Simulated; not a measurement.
# CH3F2OTa: a spread of methods and bases

How do the results and run time of CH3F2OTa respond when the settings are drawn wide?

Method: the settings change from run to run; program: unnamed code, Gaussian basis.

### Step 1. The geometry

The geometry comes from an earlier relaxation with PBE0-D4 in a triple-zeta def2 set; it is a stationary point, not always the lowest conformer. Ta takes a core potential in def2 sets; no spin-orbit term is included.

SMILES `[CH3][Ta](=[O])([F])[F]`, 8 atoms, charge 0, spin multiplicity 1.

Atoms are counted from 1 here; the program's logs count them from 0.

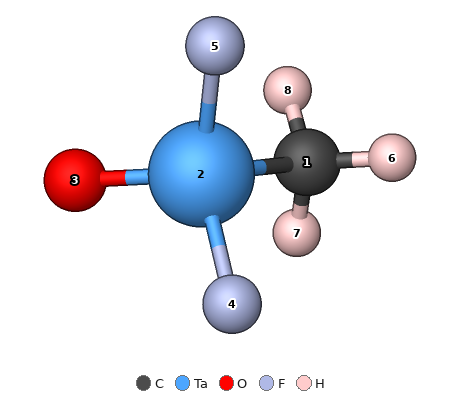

The structure; carbon dark grey, tantalum blue, oxygen red, fluorine light blue, hydrogen pink; atoms are numbered from 1 in the order of the file.

### Step 2. HSE06/def2-TZVPD

Options: density fitting with def2-universal-jkfit, finite nuclei, the search for lower states set to full.

Input file in.yaml:

```yaml
crystal:
  periodic: [false, false, false]
  atoms:
    - {symbol: C, position_ang: [-0.929874, -0.081286, 0.596465]}
    - {symbol: Ta, position_ang: [0.854835, 0.066409, -0.578582]}
    - {symbol: O, position_ang: [2.097518, -0.278686, 0.544281]}
    - {symbol: F, position_ang: [0.794302, -1.270368, -1.890674]}
    - {symbol: F, position_ang: [1.009360, 1.836771, -1.173765]}
    - {symbol: H, position_ang: [-1.820276, 0.117847, -0.008950]}
    - {symbol: H, position_ang: [-1.015364, -1.081982, 1.031161]}
    - {symbol: H, position_ang: [-0.898302, 0.634097, 1.424065]}
basis:
  gaussian: {orbitals: def2-TZVPD, fitting: {mean_field: def2-universal-jkfit}, nuclear_model: gaussian}
hamiltonian: {xc: {name: HSE06}}
scf: {lower_state_search: full}
```

The run is started by

```console
$ dft run in.yaml --threads 2 --pin off --events-out ev --progress --plain --max-ram 22528MiB --backend cpu
```

Standard output:

```text
Functional definition: HSE06
  name "HSE06"
  cite "Heyd, Scuseria & Ernzerhof, J. Chem. Phys. 118, 8207 (2003) doi:10.1063/1.1564060"
  cite "Krukau, Vydrov, Izmaylov & Scuseria, J. Chem. Phys. 125, 224106 (2006) doi:10.1063/1.2404663"
  cite "Heyd & Scuseria, J. Chem. Phys. 120, 7274 (2004) doi:10.1063/1.1668634"
  cite "Ernzerhof & Perdew, J. Chem. Phys. 109, 3313 (1998) doi:10.1063/1.476928"
  cite "Perdew, Burke & Ernzerhof, Phys. Rev. Lett. 77, 3865 (1996) doi:10.1103/PhysRevLett.77.3865"
  parent pbe
  parameter a = 0.25
  parameter omega = 0.11/bohr
  # The whole range is PBE's own exchange, as in plane waves. The composition of these papers is wPBEh.
  exchange = pbe_x - a*pbe_x_sr(omega) + a*exact_x_sr(omega)
  correlation = pbe_c
587 factors; integrals over basis functions are off by at most 1.6e0 eV
587 factors; integrals over basis functions are off by at most 2.4e-7 eV
mean field evaluation 1: about -10101.3999 eV, gradient 9.9e1 eV
mean field evaluation 2: about -10101.4012 eV, gradient 9.9e1 eV
mean field evaluation 4: about -10111.7526 eV, gradient 5.8e1 eV
mean field evaluation 8: about -10118.7736 eV, gradient 2.0e0 eV
mean field evaluation 16: about -10118.7806 eV, gradient 5.3e-5 eV
mean field evaluation 32: about -10045.1797 eV, gradient 1.1e2 eV
mean field evaluation 64: about -10117.1652 eV, gradient 3.3e1 eV
mean field -10118.78063841 eV, -371.8583297056 hartree, gradient 6.2e-5 eV, S^2 0.000000; 2 other end points of the search recorded, 0 dependent functions left out
reference -10118.78070270 eV, -371.8583320683 hartree; 24, 24 occupied and 203, 203 virtual orbitals, 587 factors
Total energy: -10118.78070270 eV, -371.8583320683 hartree
```

Wall time 11 s (2 threads of AMD EPYC 7R13, shared host); peak memory 0.75 GiB.

### Step 3. B97M-V/def2-mTZVPP

Options: atoms shaken by 0.08 Å, finite nuclei.

Input file in.yaml:

```yaml
crystal:
  periodic: [false, false, false]
  atoms:
    - {symbol: C, position_ang: [-0.780509, 0.008141, 0.619342]}
    - {symbol: Ta, position_ang: [0.996004, 0.031320, -0.554149]}
    - {symbol: O, position_ang: [2.188762, -0.104597, 0.473698]}
    - {symbol: F, position_ang: [0.763958, -1.418563, -1.999911]}
    - {symbol: F, position_ang: [0.973364, 1.825420, -1.077221]}
    - {symbol: H, position_ang: [-1.921653, 0.100008, 0.196058]}
    - {symbol: H, position_ang: [-0.969847, -1.129484, 0.966656]}
    - {symbol: H, position_ang: [-0.828868, 0.569903, 1.347267]}
basis:
  gaussian: {orbitals: def2-mTZVPP, nuclear_model: gaussian}
hamiltonian: {xc: {name: B97M-V}}
output: {forces: true}
```

Same command.

Standard output (excerpt; [...] marks lines left out):

```text
Functional definition: B97M-V
  name "B97M-V"
  cite "Mardirossian & Head-Gordon, J. Chem. Phys. 142, 074111 (2015) doi:10.1063/1.4907719"
  cite "Becke, J. Chem. Phys. 107, 8554 (1997) doi:10.1063/1.475007"
  cite "Vydrov & Van Voorhis, J. Chem. Phys. 133, 244103 (2010) doi:10.1063/1.3521275"
  # Of w^i u^j: cxij and so on, Table III.
[...]
  gx(w, u) = cx00 + cx01*u + cx02*u^2 + (cx10 + cx11*u)*w
  gss(w, u) = css00 + css02*u^2 + css10*w + (css32*w^3 + css42*w^4)*u^2
  gos(w, u) = cos00 + cos01*u + cos03*u^3 + cos10*w + cos32*w^3*u^2
[...]
      + integral(e_c_pw_mod_opposite_spin*gos(b97_w_opposite, b97_u_opposite)) + vv10(b, c)
1150 factors; their error is unknown
[...]
mean field -10122.67034000 eV, -372.0012736026 hartree, gradient 2.3e-5 eV, S^2 0.000000; 0 other end points of the search recorded, 0 dependent functions left out
[...]
reference -10122.67039580 eV, -372.0012756532 hartree; 24, 24 occupied and 118, 118 virtual orbitals, 1150 factors
Total energy: -10122.67039580 eV, -372.0012756532 hartree
Atom 0 at    -0.780509     0.008141     0.619342 Å, force    -3.767174    -8.194257    -6.969005 eV/Å
Atom 1 at     0.996004     0.031320    -0.554149 Å, force    -9.308144    -0.531322    -9.630363 eV/Å
Atom 2 at     2.188762    -0.104597     0.473698 Å, force     8.203154    -1.258131     7.192404 eV/Å
Atom 3 at     0.763958    -1.418563    -1.999911 Å, force     0.641199     1.749570     2.003807 eV/Å
Atom 4 at     0.973364     1.825420    -1.077221 Å, force     0.277236     0.291287    -0.228171 eV/Å
Atom 5 at    -1.921653     0.100008     0.196058 Å, force     3.001581     0.211913    -0.019373 eV/Å
Atom 6 at    -0.969847    -1.129484     0.966656 Å, force     0.979049     2.287015    -0.240584 eV/Å
Atom 7 at    -0.828868     0.569903     1.347267 Å, force    -0.026901     5.443925     7.891284 eV/Å
Dipole moment:    -0.243957     0.050726     0.162021 e Å
```

Wall time 7.5 s (2 threads of AMD EPYC 7R13, shared host); peak memory 0.32 GiB.

Largest force 13.404 eV/Å, dipole 1.43 D.

### Step 4. rPW86-PBE/ANO-RCC-VTZP

Input file in.yaml:

```yaml
crystal:
  periodic: [false, false, false]
  atoms:
    - {symbol: C, position_ang: [-0.929874, -0.081286, 0.596465]}
    - {symbol: Ta, position_ang: [0.854835, 0.066409, -0.578582]}
    - {symbol: O, position_ang: [2.097518, -0.278686, 0.544281]}
    - {symbol: F, position_ang: [0.794302, -1.270368, -1.890674]}
    - {symbol: F, position_ang: [1.009360, 1.836771, -1.173765]}
    - {symbol: H, position_ang: [-1.820276, 0.117847, -0.008950]}
    - {symbol: H, position_ang: [-1.015364, -1.081982, 1.031161]}
    - {symbol: H, position_ang: [-0.898302, 0.634097, 1.424065]}
basis:
  gaussian: {orbitals: ANO-RCC-VTZP}
hamiltonian: {xc: {name: rPW86-PBE}}
output: {forces: true}
```

The command is unchanged.

Standard output (excerpt; [...] marks lines left out):

```text
Functional definition: rPW86-PBE
  name "rPW86-PBE"
  cite "Murray, Lee & Langreth, J. Chem. Theory Comput. 5, 2754 (2009) doi:10.1021/ct900365q"
  cite "Perdew, Burke & Ernzerhof, Phys. Rev. Lett. 77, 3865 (1996) doi:10.1103/PhysRevLett.77.3865"
  parent pbe
[...]
1992 factors; their error is unknown
[...]
mean field -433370.96477496 eV, -15926.0892060896 hartree, gradient 3.6e-5 eV, S^2 0.000000; 0 other end points of the search recorded, 0 dependent functions left out
[...]
reference -433370.96494555 eV, -15926.0892123583 hartree; 54, 54 occupied and 212, 212 virtual orbitals, 1992 factors
Total energy: -433370.96494555 eV, -15926.0892123583 hartree
Relativity: scalar
Atom 0 at    -0.929874    -0.081286     0.596465 Å, force    -0.105367    -0.011090     0.074298 eV/Å
Atom 1 at     0.854835     0.066409    -0.578582 Å, force    -0.867138     0.168767    -0.471471 eV/Å
Atom 2 at     2.097518    -0.278686     0.544281 Å, force     0.998776    -0.275153     0.893481 eV/Å
Atom 3 at     0.794302    -1.270368    -1.890674 Å, force    -0.009704    -0.445759    -0.396386 eV/Å
Atom 4 at     1.009360     1.836771    -1.173765 Å, force     0.060447     0.570689    -0.161627 eV/Å
Atom 5 at    -1.820276     0.117847    -0.008950 Å, force    -0.057054     0.015900    -0.047189 eV/Å
Atom 6 at    -1.015364    -1.081982     1.031161 Å, force    -0.013408    -0.069858     0.041296 eV/Å
Atom 7 at    -0.898302     0.634097     1.424065 Å, force    -0.006551     0.046505     0.067599 eV/Å
Dipole moment:    -0.521646     0.050485    -0.062287 e Å
```

Run time: 29 s. Hardware: 2 threads of AMD EPYC 7R13, shared host; peak memory 0.85 GiB.

Largest force 1.368 eV/Å, dipole 2.53 D.

### Step 5. RPA/def2-TZVPP

Options: charge +1, multiplicity 2, high accuracy.

in.yaml, as its differences from that of step 4:

```diff
@@ -12,4 +12,7 @@
 basis:
-  gaussian: {orbitals: ANO-RCC-VTZP}
-hamiltonian: {xc: {name: rPW86-PBE}}
-output: {forces: true}
+  gaussian: {orbitals: def2-TZVPP}
+total_charge: 1
+magnetization: {spin_polarized: true, initial_magnetization: 1}
+hamiltonian: {xc: {name: PBE0}}
+correlation: {method: rpa}
+accuracy: high
```

Same command.

Standard output (excerpt; [...] marks lines left out):

```text
Functional definition: PBE0
  name "PBE0"
  cite "Adamo & Barone, J. Chem. Phys. 110, 6158 (1999) doi:10.1063/1.478522"
  cite "Perdew, Burke & Ernzerhof, Phys. Rev. Lett. 77, 3865 (1996) doi:10.1103/PhysRevLett.77.3865"
  parent pbe
[...]
3840 factors; integrals over basis functions are off by at most 7.6e-7 eV
[...]
mean field -10107.93461319 eV, -371.4597456305 hartree, gradient 9.2e-8 eV, S^2 0.767274; 6 other end points of the search recorded, 0 dependent functions left out
4 core orbitals not correlated: weight in the atoms' cores, before any rotation towards them, 1.000 or more for the frozen orbitals, at most 0.000 for the correlated occupied ones
reference -10058.50831332 eV, -369.6433626127 hartree; 20, 19 occupied and 198, 199 virtual orbitals, 3840 factors
Total energy: -10107.45611852 eV, -371.4421612759 hartree
```

Wall time 85 s (2 threads of AMD EPYC 7R13, shared host); peak memory 2.3 GiB.

⟨S²⟩ 0.767.

### Step 6. r2SCAN50/ANO-RCC-VTZP

Options: charge +1, multiplicity 2, atoms shaken by 0.15 Å, D3(BJ) with three-body dispersion.

Input file in.yaml:

```yaml
crystal:
  periodic: [false, false, false]
  atoms:
    - {symbol: C, position_ang: [-0.870082, -0.083278, 0.636828]}
    - {symbol: Ta, position_ang: [1.038339, -0.003594, -0.749032]}
    - {symbol: O, position_ang: [2.146080, -0.328322, 0.537657]}
    - {symbol: F, position_ang: [1.035109, -1.479868, -1.935943]}
    - {symbol: F, position_ang: [1.102264, 1.989665, -1.213690]}
    - {symbol: H, position_ang: [-1.811736, -0.053423, -0.016201]}
    - {symbol: H, position_ang: [-0.886580, -1.186820, 1.014767]}
    - {symbol: H, position_ang: [-0.828321, 0.746010, 1.463146]}
basis:
  gaussian: {orbitals: ANO-RCC-VTZP}
total_charge: 1
magnetization: {spin_polarized: true, initial_magnetization: 1}
hamiltonian: {xc: {name: r2SCAN50}, dispersion: d3bjatm}
output: {forces: true}
```

Same command.

Standard output (excerpt; [...] marks lines left out):

```text
Functional definition: r2SCAN50
  name "r2SCAN50"
  cite "Bursch, Neugebauer, Ehlert & Grimme, J. Chem. Phys. 156, 134105 (2022) doi:10.1063/5.0086040"
  cite "Furness, Kaplan, Ning, Perdew & Sun, J. Phys. Chem. Lett. 11, 8208 (2020) doi:10.1021/acs.jpclett.0c02405"
  cite "Furness, Kaplan, Ning, Perdew & Sun, J. Phys. Chem. Lett. 11, 9248 (2020) doi:10.1021/acs.jpclett.0c03077"
  parent r2scan
[...]
1935 factors; integrals over basis functions are off by at most 1.1e-3 eV
[...]
mean field -433241.41423231 eV, -15921.3283114595 hartree, gradient 4.3e-5 eV, S^2 0.756234; 0 other end points of the search recorded, 0 dependent functions left out
[...]
reference -433241.41425097 eV, -15921.3283121454 hartree; 54, 53 occupied and 212, 213 virtual orbitals, 1935 factors
Total energy: -433241.46525638 eV, -15921.3301865596 hartree
Relativity: scalar
Atom 0 at    -0.870082    -0.083278     0.636828 Å, force    -3.930777    -1.146273     2.323066 eV/Å
Atom 1 at     1.038339    -0.003594    -0.749032 Å, force     3.505131     1.803575     1.059756 eV/Å
Atom 2 at     2.146080    -0.328322     0.537657 Å, force    -3.154312     0.917745    -3.871303 eV/Å
Atom 3 at     1.035109    -1.479868    -1.935943 Å, force    -0.012610     2.424092     1.836023 eV/Å
Atom 4 at     1.102264     1.989665    -1.213690 Å, force    -0.168279    -5.118797     1.038524 eV/Å
Atom 5 at    -1.811736    -0.053423    -0.016201 Å, force     1.854282     0.716121     0.224001 eV/Å
Atom 6 at    -0.886580    -1.186820     1.014767 Å, force     1.239041     1.926972    -0.612136 eV/Å
Atom 7 at    -0.828321     0.746010     1.463146 Å, force     0.667524    -1.523435    -1.997931 eV/Å
Dipole moment:    -1.341703    -0.225895     0.533577 e Å
```

It took 94 s on 2 threads of AMD EPYC 7R13, shared host; peak memory 1.8 GiB.

Largest force 5.226 eV/Å, ⟨S²⟩ 0.756.

(Part 1 of 2 ends here.)
